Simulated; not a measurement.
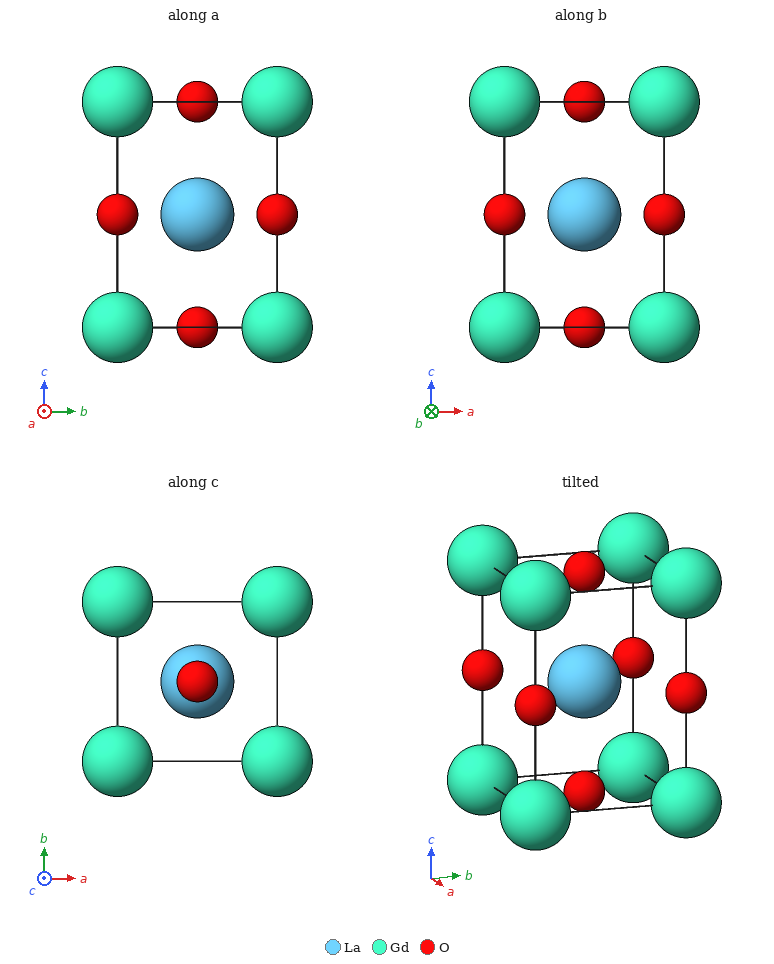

This spheres-only model is shown along the a axis, along the b axis, along the c axis and slightly off an axis. The wireframe shows the conventional unit cell.

Lattice parameters: a = 3.5696 Å, b = 3.5696 Å, c = 5.0459 Å, α = 90.000°, β = 90.000°, γ = 90.000°.

> Give the structure in the form of a CIF in P1 with every atom of the cell.

```cif
data_structure
_symmetry_space_group_name_H-M 'P 1'
_symmetry_Int_Tables_number 1
_cell_length_a 3.5696
_cell_length_b 3.5696
_cell_length_c 5.0459
_cell_angle_alpha 90.000
_cell_angle_beta 90.000
_cell_angle_gamma 90.000
_cell_volume 64.30
loop_
_atom_site_label
_atom_site_type_symbol
_atom_site_fract_x
_atom_site_fract_y
_atom_site_fract_z
_atom_site_occupancy
La1 La 0.5000 0.5000 0.5000 1
Gd1 Gd 0.0000 0.0000 0.0000 1
O1 O 0.0000 0.0000 0.5000 1
O2 O 0.5000 0.5000 0.0000 1
```

The starting point was a structure type filled with these elements by a generator (whether the compound takes this form wasn't checked). The geometry was optimised with the program, DFT PBE, scalar-relativistic, plane waves, PAW.

The PBE cell relaxation behind this (4 atoms in its input) took 2.7 min of wall time on one thread of Intel Xeon 6975P-C (Granite Rapids), with a peak memory of 0.91 GiB. Command: `dft run input.yaml --threads 1 --pin off --max-ram 2560MiB --backend cpu --events-out ev --progress --plain --runs-dir out`. The host was shared, and the program was a development build.
